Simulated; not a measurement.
## CdWO4 (P2/c): a many-body input that goes wrong, and its mend

What is wrong with this input for CdWO4 (P2/c)?

Program: an electronic-structure code. Level of theory: G0W0 on LDA, plane waves, PAW. Results are calculated unless marked as measured.

## 1. Starting point

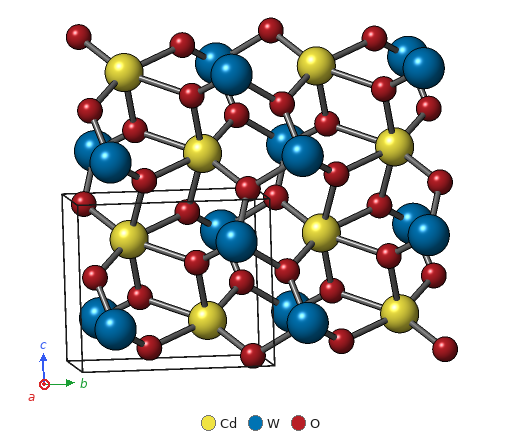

Start, viewed slightly off an axis; cadmium yellow, tungsten blue, oxygen red. 1×2×2 cells are drawn. Some periodic images of atoms are drawn too.

The cell and positions come from the Crystallography Open Database and are kept as given unless a step says otherwise. Spin-orbit coupling is left out unless a step names it. The default PAW set here is soft_2. Its files were made with PBE.

## 2. First try

Contents of input.yaml:

```yaml
crystal:
  lattice:
    - [5.04, 0.0, 0.0]
    - [0.0, 5.8701, 0.0]
    - [-0.1309573182, 0.0, 5.0824131071]
  atoms:
    - { symbol: Cd, position: [0.5, 0.69729, 0.25] }
    - { symbol: Cd, position: [0.5, 0.30271, 0.75] }
    - { symbol: W, position: [0.0, 0.17855, 0.25] }
    - { symbol: W, position: [0.0, 0.82145, 0.75] }
    - { symbol: O, position: [0.2018, 0.0955, 0.9504] }
    - { symbol: O, position: [0.7982, 0.0955, 0.5496] }
    - { symbol: O, position: [0.7982, 0.9045, 0.0496] }
    - { symbol: O, position: [0.2018, 0.9045, 0.4504] }
    - { symbol: O, position: [0.242, 0.3703, 0.3839] }
    - { symbol: O, position: [0.758, 0.3703, 0.1161] }
    - { symbol: O, position: [0.758, 0.6297, 0.6161] }
    - { symbol: O, position: [0.242, 0.6297, 0.8839] }
kpoints:
  mp_grid: { grid: [1, 1, 1] }
hamiltonian:
  xc: lda
scf:
  occupations: { method: fixed }
gw:
  n_empty_bands: 244
  ecut_chi: 80
  qp_bands: [v4, c4]
  qp_kpoints: band_edges
  screening: { model: contour_deformation }
```

The run is started by

```console
> dft run input.yaml --threads 4 --pin off --max-ram 18432MiB --backend cpu --events-out ev --progress --plain --runs-dir out
```

Numbers of over 12 decimals in the logs are rounded to 6 here.

Log:

```text
Engine: dft, aarch64-unknown-linux-gnu
Pseudopotentials: kind: paw
Pseudopotential: Cd, paw, valence charge 20, recommended cutoff 420 eV (normal), Cd.paw
Pseudopotential: W, paw, valence charge 14, recommended cutoff 420 eV (normal), W.paw
Pseudopotential: O, paw, valence charge 6, recommended cutoff 420 eV (normal), O.paw
Functional definition: SPW92
  exchange = slater_x
  correlation = pw_c
Crystal: 12 atoms, lattice volume = 150.365 Å³
Basis set: ecut = 420 eV, 2943 PW (Γ)
Bands: 70, of which v1, the nominal top of the filled ones, is band 58 counted from 1 (57 counted from 0)
Symmetry: 4 space group operations
Space group: P2/c (ITA 13), of the structure as read, at distance tolerance 5.3e-5 Å
k-points: 1
Non-local potential: Cd, projectors of the file, l = 0: 3, l = 1: 2, l = 2: 2, l = 3: 1
Non-local potential: W, projectors of the file, l = 0: 3, l = 1: 2, l = 2: 2, l = 3: 1
Non-local potential: O, projectors of the file, l = 0: 2, l = 1: 2, l = 2: 1
PAW form: soft (Blöchl's): semilocal exchange-correlation on the pseudo side does not see the compensation charge
PAW frozen core: Cd, regenerated for the run's functional, and the local potential with it (the file was generated under x = pbe(κ = 0.804, μ = 0.219515), c = pbe(β = 0.066725))
PAW frozen core: W, regenerated for the run's functional, and the local potential with it (the file was generated under x = pbe(κ = 0.804, μ = 0.219515), c = pbe(β = 0.066725))
PAW frozen core: O, regenerated for the run's functional, and the local potential with it (the file was generated under x = pbe(κ = 0.804, μ = 0.219515), c = pbe(β = 0.066725))
PAW one-centre angular grid: Cd, 590 points (default); XC on 64 Gauss nodes
PAW one-centre angular grid: W, 590 points (default); XC on 64 Gauss nodes
PAW one-centre angular grid: O, 110 points (default); XC on 64 Gauss nodes
Initial density: superposition of atomic densities (neutral atoms: chi_scale 0, normalization atom), corrected by the library's trained network
Initial wavefunctions: pseudopotential atomic-orbital guess
Functional: x = slater, c = lda
SCF iter   1: F=—  HF=-40939.817714 eV  |F-HF|=—  |Δ(HF+E_count)|=         —  Δρ=2.53e-2  dr2=8.96e-1  ethr=1.77e-3  ⟨swp⟩=4.0  Hψ=231  notcnv=0  defer=9
preconditioner: auto → Resta (q_TF=auto, 2.613 Å⁻¹)  ε∞=6.7  [insulator: Δε(μ)=3.433 eV  Ē_g=11.642 eV  n_scr=40 (ndim 8)  ℏωp=27.8 eV  f_vac=0.057  ε∞_Penn≈6.7]
SCF iter   2: F=—  HF=-40939.650221 eV  |F-HF|=—  |Δ(HF+E_count)|=   1.67e-1  Δρ=9.51e-3  dr2=1.11e-1  ethr=7.72e-4  ⟨swp⟩=2.0  Hψ=107  notcnv=0  defer=7
SCF iter   3: F=—  HF=-40939.628933 eV  |F-HF|=—  |Δ(HF+E_count)|=   2.13e-2  Δρ=3.81e-3  dr2=1.27e-2  ethr=9.54e-5  ⟨swp⟩=2.0  Hψ=106  notcnv=0  defer=9
SCF iter   4: F=—  HF=-40939.625406 eV  |F-HF|=—  |Δ(HF+E_count)|=   3.53e-3  Δρ=1.28e-3  dr2=2.28e-3  ethr=1.10e-5  ⟨swp⟩=3.0  Hψ=123  notcnv=0  defer=10
SCF iter   5: F=—  HF=-40939.624980 eV  |F-HF|=—  |Δ(HF+E_count)|=   4.26e-4  Δρ=3.85e-4  dr2=1.69e-4  ethr=1.97e-6  ⟨swp⟩=2.0  Hψ=103  notcnv=0  defer=9
SCF iter   6: F=—  HF=-40939.624968 eV  |F-HF|=—  |Δ(HF+E_count)|=   1.27e-5  Δρ=1.17e-4  dr2=2.34e-5  ethr=1.46e-7  ⟨swp⟩=2.0  Hψ=82  notcnv=0  defer=5
SCF iter   7: F=—  HF=-40939.624968 eV  |F-HF|=—  |Δ(HF+E_count)|=   2.49e-7  Δρ=3.17e-5  dr2=1.98e-6  ethr=2.02e-8  ⟨swp⟩=2.0  Hψ=86  notcnv=0  defer=5
SCF iter   8: F=—  HF=-40939.624968 eV  |F-HF|=—  |Δ(HF+E_count)|=   2.15e-7  Δρ=7.63e-6  dr2=1.47e-7  ethr=1.70e-9  ⟨swp⟩=2.0  Hψ=85  notcnv=0  defer=5
SCF iter   9: F=-40939.624968 eV  HF=-40939.624968 eV  |F-HF|=1.67e-9  |Δ(HF+E_count)|=   9.44e-9  Δρ=1.85e-6  dr2=8.25e-9  ethr=8.62e-11  ⟨swp⟩=10.0  Hψ=206  notcnv=0
SCF 1 converged in 9 iterations: F = -40939.624968 eV  dr2 = 8.25e-9
[...]
NSCF: frozen V_eff on 1 k-points
G₀W₀ screening: q 1/1
G₀W₀ self-energy: k 1/1
NSCF: frozen V_eff on 1 k-points
NSCF: frozen V_eff on 1 k-points
[...]
SCF converged after 9 iterations
Free energy (F): -40939.624968 eV
Harris-Foulkes:  -40939.624968 eV  (|F-HF|=1.67e-9)
Internal energy: -40939.624968 eV  (E = F + TS)
E sigma→0 (E₀):  -40939.624968 eV
Fermi energy:    8.487326 eV
--- Per-component energies (eV) ---
  E_band       = -1372.970110
  E_kinetic    = 3292.948052
  E_local      = -11335.786692  (includes V_loc(G=0)·N_el)
  E_nonlocal   = 494.512648
  E_hartree    = 4735.477763
  E_xc         = -1451.825903
  E_vxc        = -1654.202971  (∫ρ·V_xc dr)
  E_paw        = -25693.422836  (= ΣΔE_a)
  E_vpaw       = -1641.415563  (= ΣTr[D̂ρ^β])
  E_aug_tail   = 0.019856  (compensation charges beyond the density's cutoff)
  E_ewald      = -10984.422672
  E_core_change = 2.874815  (= ΣΔE_core)
  E_smearing   = -0.000000  (= −TS)
  E_closure    = 0.000000  (closes the sum)
  Σ components = -40939.624968   (vs F -40939.624968, Δ=0.00e0)
--- Band table (eV) ---
  k-point 0: bands = [... 54 lower, 8.1253, 8.2500, 8.4491, 8.4873, 12.1226, 12.5662, 12.5668, 12.7763, ... 8 higher]
--- G₀W₀: contour deformation, 6 samples at zero and on the imaginary axis and 0 off it, 1 q-point, 244 empty bands' worth ---
  eigenvalues of the whole cell's RPA ε∞ on this k-mesh (on a slab, of 1 + 4πα/V) = 4.8905, 4.9838, 5.8142; static W/v taken at q = 0 is 0.190719
  gw.qp_kpoints: band_edges: 1 of 1 stored k-point solved, in 1 pass; an edge of the gap read off the rows below is read off those points alone
    ik  band        ε_KS         Σx   Σc(E_QP)       V_xc       Z   E_QP_lin       E_QP  E_QP is
     0    55      8.1253   -26.7045     5.3704   -21.1041  0.7261     7.8943     7.8953  root
     0    56      8.2500   -26.3745     5.3570   -20.8121  0.7262     8.0438     8.0446  root
     0    57      8.4491   -26.7473     5.4929   -21.0331  0.7263     8.2269     8.2278  root
     0    58      8.4873   -27.8592     5.0502   -22.6316  0.7413     8.3094     8.3099  root
     0    59     12.1226   -14.1973    -4.6515   -20.2226  0.7713    13.5282    13.4964  root
     0    60     12.5662   -15.5594    -4.8866   -21.9171  0.7647    14.0770    14.0373  root
     0    61     12.5668   -14.0619    -4.6616   -20.0574  0.7708    13.9312    13.9006  root
     0    62     12.7763   -13.8062    -4.8166   -19.9390  0.7724    14.1231    14.0925  root
```

Elapsed: 3.9 s, on 4 threads of Arm Neoverse V1, shared host; peak memory 0.48 GiB; 11 s of CPU time.

**What went wrong?**

The run ended normally, though the input holds a fault or crude settings.

The fault: G0W0 on a mesh far too coarse. So few points can't sample the density or the screening, and the band edges may lie elsewhere in the zone.

It printed a gap of 5.19 eV, which is an artefact of the settings.

## 3. A better input

G0W0 replaces the xc potential by the self-energy, built once from these orbitals. Only a window of levels is corrected, while the sums run over the empty bands that the input names.

Changes to input.yaml since step 2:

```diff
@@ -19,3 +19,3 @@
 kpoints:
-  mp_grid: { grid: [1, 1, 1] }
+  mp_grid: { grid: [4, 2, 4] }
 hamiltonian:
@@ -25,4 +25,4 @@
 gw:
-  n_empty_bands: 244
-  ecut_chi: 80
+  n_empty_bands: 321
+  ecut_chi: 96
   qp_bands: [v4, c4]
```

Log:

```text
[...]
Crystal: 12 atoms, lattice volume = 150.365 Å³
Basis set: ecut = 420 eV, 2943 PW (Γ)
Bands: 70, of which v1, the nominal top of the filled ones, is band 58 counted from 1 (57 counted from 0)
[... 1 set-up line as in the run before ...]
[...]
k-points: 20 of 32
[...]
SCF iter   1: F=—  HF=-40940.150740 eV  |F-HF|=—  |Δ(HF+E_count)|=         —  Δρ=2.13e-2  dr2=6.39e-1  ethr=1.77e-3  ⟨swp⟩=4.8  Hψ=4810  notcnv=0  defer=189
[...]
SCF iter   8: F=-40940.003535 eV  HF=-40940.003535 eV  |F-HF|=1.40e-9  |Δ(HF+E_count)|=   6.49e-7  Δρ=6.18e-6  dr2=8.84e-8  ethr=8.62e-11  ⟨swp⟩=8.6  Hψ=5199  notcnv=0
SCF 1 converged in 8 iterations: F = -40940.003535 eV  dr2 = 8.84e-8
[...]
NSCF: frozen V_eff on 20 k-points
G₀W₀ screening: q 1/20
[... further progress lines ...]
[...]
SCF converged after 8 iterations
Free energy (F): -40940.003535 eV
[...]
0    55      8.0815   -26.1448     4.7655   -21.1117  0.7343     7.8127     7.8139  root
     0    56      8.1989   -25.6624     4.6686   -20.7777  0.7345     7.9821     7.9829  root
     0    57      8.4076   -26.0435     4.7884   -21.0226  0.7339     8.1742     8.1751  root
     0    58      8.4604   -27.3092     4.4277   -22.6821  0.7510     8.2604     8.2610  root
     0    59     12.0849   -14.9590    -4.0274   -20.2989  0.7839    13.4204    13.3974  root
     0    60     12.5334   -16.1492    -4.3980   -21.9429  0.7734    13.9604    13.9291  root
     0    61     12.5439   -15.4177    -4.1342   -20.8523  0.7765    13.8700    13.8444  root
     0    62     12.6949   -16.4518    -4.2970   -22.1633  0.7673    14.1436    14.1095  root
[...]
19    59     12.4191   -16.0262    -4.3300   -21.7078  0.7728    13.8001    13.7707  root
    19    60     12.4191   -16.0262    -4.3300   -21.7078  0.7728    13.8001    13.7707  root
    19    61     12.6578   -15.2865    -4.3539   -20.9702  0.7809    14.0147    13.9876  root
    19    62     12.6578   -15.2865    -4.3539   -20.9702  0.7809    14.0147    13.9876  root
[key lines of the parts left out:]
Fermi energy:    8.722883 eV
```

Elapsed: 7 min, on 4 threads; peak memory 1.6 GiB.

Numbers from this step:

* bands summed: 379
* RPA ε∞ on this mesh (eigenvalues): 4.721, 5.057, 5.273
* plane waves in the screening matrix: 313
* q-points in the mesh: 32
* G0W0 gap on the mesh: 4.449 eV
* k of the valence top: 0, -0.5, 0
* k of the conduction bottom: 0, -0.5, 0
* starting gap on the mesh: 2.974 eV
* Z at the valence top: 0.7493
* Z at the conduction bottom: 0.7886
* least direct G0W0 gap on the computed points: 4.449 eV

The gap on the mesh goes from 2.97 eV to 4.45 eV, a correction of +1.47 eV. Between the two edge states, bare exchange in place of the xc potential would open the gap by 10.37 eV, and correlation takes back 8.89 eV.

## 4. What came out

```yaml
first_try: converged after 3.9 s
better_run: G0W0 gap on the mesh 4.45 eV (4×2×4 mesh, 321 empty bands, screening to 96 eV)
```

**Reading.** The second run differs in: mesh, empty bands and screening cutoff (eV). Bands and cutoff are finite, so the gap is not at the basis limit. The miss can reach some tenths of an eV and take either sign; the mesh is an error of its own. The 4×2×4 mesh is coarse for this cell (its supercell is 12 Å along the shortest edge). The RPA ε∞ on it, from the LDA start, is 4.72, 5.06 and 5.27; such meshes misread the long-range screening, most where the gap is narrow. A d shell, filled or nearly so, lies near the gap. One-shot GW converges very slowly in bands there, not always from below, and on a semilocal start the gap tends to come out low; starts rich in exact exchange can overshoot instead. The many-body steps are scalar-relativistic: spin-orbit coupling is not in them.

[Paths, hosts, dates, memory and timing lines, banners, echoed tables and standing remarks are left out of the program output.]

[Logs are printed without paths, hosts, clocks, repeated set-up lines and the standing remarks that a program may print on its own settings, such as how far it seeks lower states.]

[Runs of the session that timed out or met a known fault of the program may be left out.]

[Cells called generated may have been cut or substituted from an entry of the Crystallography Open Database or the Materials Project.]

[Hosts, paths, dates, database ids (printed as entryN), source tags and the programs' standing remarks are cut or masked in the printed files.]
